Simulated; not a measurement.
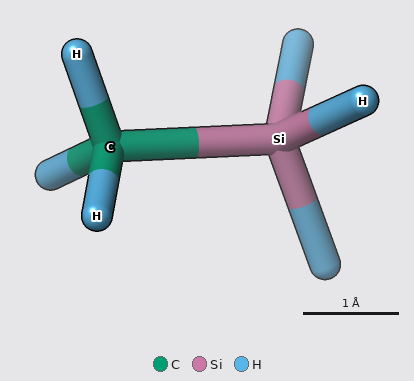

Figure 1. The input geometry (stick view, seen at a tilt).

Run report: CH$_{6}$Si, geometry relaxation

System: CH$_{6}$Si.
Method: RKS PBE0-D4/def2-TZVP.

Figures and captions count atoms from 1; the log counts them from 0 in places.

The input:
```yaml
crystal:
  periodic: [false, false, false]
  atoms:
    - {symbol: C, position_ang: [-0.074711, 1.163080, 0.852227]}
    - {symbol: Si, position_ang: [0.159030, -0.687046, 0.888887]}
    - {symbol: H, position_ang: [0.792626, 1.672667, 1.277775]}
    - {symbol: H, position_ang: [-0.955715, 1.454734, 1.428266]}
    - {symbol: H, position_ang: [-0.204778, 1.494181, -0.179829]}
    - {symbol: H, position_ang: [1.361046, -1.098335, 0.109293]}
    - {symbol: H, position_ang: [-1.018572, -1.395163, 0.311629]}
    - {symbol: H, position_ang: [0.339730, -1.183756, 2.280926]}
basis:
  gaussian: {orbitals: def2-TZVP}
hamiltonian: {xc: pbe0, dispersion: d4}
relax: {f_tol: 0.005, max_steps: 200}
```

Launched with:
```bash
dft run in.yaml --threads 4 --pin off --events-out ev --progress --plain --max-ram 9574MiB
```

What the program printed:
```
Functional definition: PBE0
  name "PBE0"
  cite "Adamo & Barone, J. Chem. Phys. 110, 6158 (1999) doi:10.1063/1.478522"
  cite "Perdew, Burke & Ernzerhof, Phys. Rev. Lett. 77, 3865 (1996) doi:10.1103/PhysRevLett.77.3865"
  parent pbe
  parameter a = 0.25
  parameter kappa = 0.804
  parameter beta = 0.06672455060314922
  exchange = (1 - a)*pbe_x(kappa = kappa, mu = beta*pi^2/3) + a*exact_x
  correlation = pbe_c(beta = beta)
712 factors; their error is unknown
mean field evaluation 1: about -9003.5243 eV, gradient 4.6e1 eV
mean field evaluation 2: about -9001.7812 eV, gradient 4.9e1 eV
mean field evaluation 4: about -9008.3001 eV, gradient 5.5e-1 eV
mean field evaluation 8: about -9008.3284 eV, gradient 1.3e-2 eV
mean field -9008.32836974 eV, -331.0499615238 hartree, gradient 3.9e-5 eV, S^2 0.000000; 0 other end points of the search recorded, 0 dependent functions left out
the calculation of the forces begins
reference -9008.32839834 eV, -331.0499625745 hartree; 13, 13 occupied and 91, 91 virtual orbitals, 712 factors
relax step   1: F+E_penalty+E_count = -9008.41267693 eV  Δ(F+E_penalty+E_count) = +0.000e0 eV  max|allowed force component| = 2.604e-1 eV/Å  Δτ_max = 0.0000 Å  (22 SCF iters, accepted)
these checks for a lower state are left out or cut short: starts, cluster_reference, orbital_swaps, neighbouring_geometries, increment
712 factors; their error is unknown
mean field evaluation 16: about -9008.3308 eV, gradient 2.1e-1 eV
mean field -9008.33086983 eV, -331.0500534004 hartree, gradient 2.3e-5 eV, S^2 0.000000; 0 other end points of the search recorded, 0 dependent functions left out
the calculation of the forces begins
reference -9008.33089850 eV, -331.0500544538 hartree; 13, 13 occupied and 91, 91 virtual orbitals, 712 factors
relax step   2: F+E_penalty+E_count = -9008.41520926 eV  Δ(F+E_penalty+E_count) = -2.532e-3 eV  max|allowed force component| = 5.405e-2 eV/Å  Δτ_max = 0.0111 Å  (26 SCF iters, accepted)
these checks for a lower state are left out or cut short: starts, cluster_reference, orbital_swaps, neighbouring_geometries, increment
712 factors; their error is unknown
mean field -9008.33111242 eV, -331.0500623152 hartree, gradient 2.3e-5 eV, S^2 0.000000; 0 other end points of the search recorded, 0 dependent functions left out
the calculation of the forces begins
reference -9008.33114109 eV, -331.0500633689 hartree; 13, 13 occupied and 91, 91 virtual orbitals, 712 factors
relax step   3: F+E_penalty+E_count = -9008.41541843 eV  Δ(F+E_penalty+E_count) = -2.092e-4 eV  max|allowed force component| = 4.822e-3 eV/Å  Δτ_max = 0.0052 Å  (20 SCF iters, accepted)
712 factors; their error is unknown
mean field evaluation 32: about -9008.3031 eV, gradient 5.5e-1 eV
```

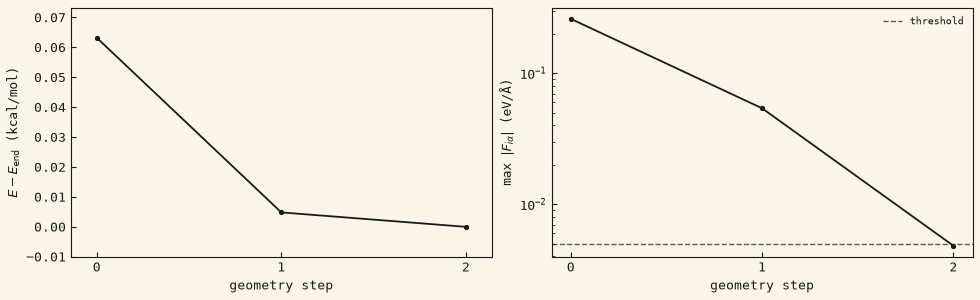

Figure 2. Progress of the relaxation, step by step (the first geometry is step 0 here and step 1 in the log). The energy falls by 0.06 kcal/mol in 2 geometry steps. Largest force component: 0.26 eV/Å at the start, 0.0048 eV/Å at the end. The largest moves after the best rigid fit, 0.012 Å, are those of Si2 and H5. Largest moves by element: H 0.012 Å, Si 0.012 Å, C 0.007 Å. Among the contacts that change: C1–Si2 1.865 → 1.870 Å. (Atoms are counted from 1 in the order of the input.)

```
mean field -9008.33111242 eV, -331.0500623152 hartree, gradient 2.4e-5 eV, S^2 0.000000; 1 other end points of the search recorded, 0 dependent functions left out
the calculation of the forces begins
reference -9008.33114109 eV, -331.0500633689 hartree; 13, 13 occupied and 91, 91 virtual orbitals, 712 factors
Total energy: -9008.41544710 eV, -331.0531615576 hartree
Atom 0 at    -0.074053     1.156526     0.850173 Å, force    -0.000368     0.001547    -0.002316 eV/Å
Atom 1 at     0.160829    -0.698640     0.891366 Å, force     0.000392    -0.004822    -0.002840 eV/Å
Atom 2 at     0.792802     1.667962     1.274043 Å, force     0.003315    -0.000071     0.001516 eV/Å
Atom 3 at    -0.955603     1.449937     1.424147 Å, force    -0.002988    -0.000861     0.001951 eV/Å
Atom 4 at    -0.205710     1.505658    -0.176298 Å, force    -0.000600     0.004347    -0.001238 eV/Å
Atom 5 at     1.362571    -1.092822     0.106863 Å, force    -0.002662    -0.001453     0.002238 eV/Å
Atom 6 at    -1.021879    -1.390222     0.310057 Å, force     0.003196    -0.000696     0.001782 eV/Å
Atom 7 at     0.339700    -1.178037     2.288823 Å, force    -0.000285     0.002008    -0.001092 eV/Å
Dipole moment:    -0.021728     0.171827    -0.003476 e Å
```

Trajectory as extended XYZ (Å, eV, eV/Å), 3 frames, from step=1 to step=3:
```
8
Properties=species:S:1:pos:R:3:forces:R:3 step=1 energy=-9008.41268
C    -0.0747    1.1631    0.8522    0.0021  -0.0099   0.0147
Si    0.1590   -0.6870    0.8889    0.0396  -0.2604   0.0446
H     0.7926    1.6727    1.2778   -0.0028   0.0082  -0.0381
H    -0.9557    1.4547    1.4283   -0.0058   0.0081  -0.0382
H    -0.2048    1.4942   -0.1798   -0.0104   0.0919   0.0129
H     1.3610   -1.0983    0.1093   -0.0269   0.0593  -0.0010
H    -1.0186   -1.3952    0.3116    0.0092   0.0631  -0.0041
H     0.3397   -1.1838    2.2809   -0.0049   0.0397   0.0092
8
Properties=species:S:1:pos:R:3:forces:R:3 step=2 energy=-9008.41521
C    -0.0740    1.1557    0.8499   -0.0006   0.0165   0.0156
Si    0.1608   -0.6971    0.8932    0.0050  -0.0540  -0.0227
H     0.7930    1.6665    1.2742    0.0038   0.0111  -0.0056
H    -0.9553    1.4485    1.4244   -0.0073   0.0094  -0.0048
H    -0.2053    1.5007   -0.1778   -0.0019   0.0176   0.0029
H     1.3624   -1.0889    0.1057   -0.0122  -0.0050   0.0153
H    -1.0228   -1.3863    0.3089    0.0148  -0.0019   0.0126
H     0.3398   -1.1788    2.2906   -0.0016   0.0063  -0.0133
8
Properties=species:S:1:pos:R:3:forces:R:3 step=3 energy=-9008.41542
C    -0.0741    1.1565    0.8502   -0.0004   0.0015  -0.0023
Si    0.1608   -0.6986    0.8914    0.0004  -0.0048  -0.0028
H     0.7928    1.6680    1.2740    0.0033  -0.0001   0.0015
H    -0.9556    1.4499    1.4241   -0.0030  -0.0009   0.0020
H    -0.2057    1.5057   -0.1763   -0.0006   0.0043  -0.0012
H     1.3626   -1.0928    0.1069   -0.0027  -0.0015   0.0022
H    -1.0219   -1.3902    0.3101    0.0032  -0.0007   0.0018
H     0.3397   -1.1780    2.2888   -0.0003   0.0020  -0.0011
```

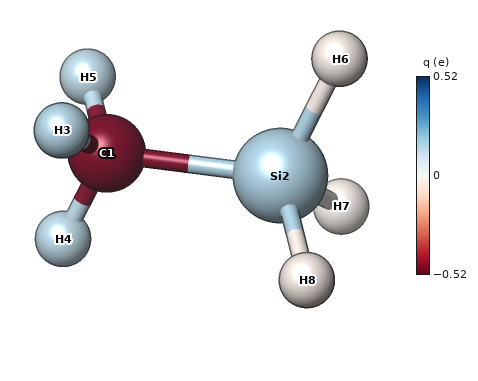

Figure 3. Mulliken charges, as the colour of each atom (ball-and-stick view, seen at a tilt; atoms are numbered from 1 in the order of the input; Mulliken charges depend strongly on the basis). By element: C −0.50, Si +0.16 and H −0.03 to +0.14 e.

Summary:

| quantity | value |
| --- | --- |
| outcome | converged |
| total energy | −9008.4154 eV |
| mean-field energy | −9008.3311 eV |
| dispersion energy | −0.0843 eV |
| SCF solution under orbital rotations | stable |
| largest force (length of the vector) at the end | 0.006 eV/Å |
| dipole moment | 0.83 D |
| hardware | 4 threads of Intel Xeon, 15 GiB of memory available, shared host |
| wall time | 1.6 s (CPU time 5.2 s) |
| peak memory | 0.55 GiB |
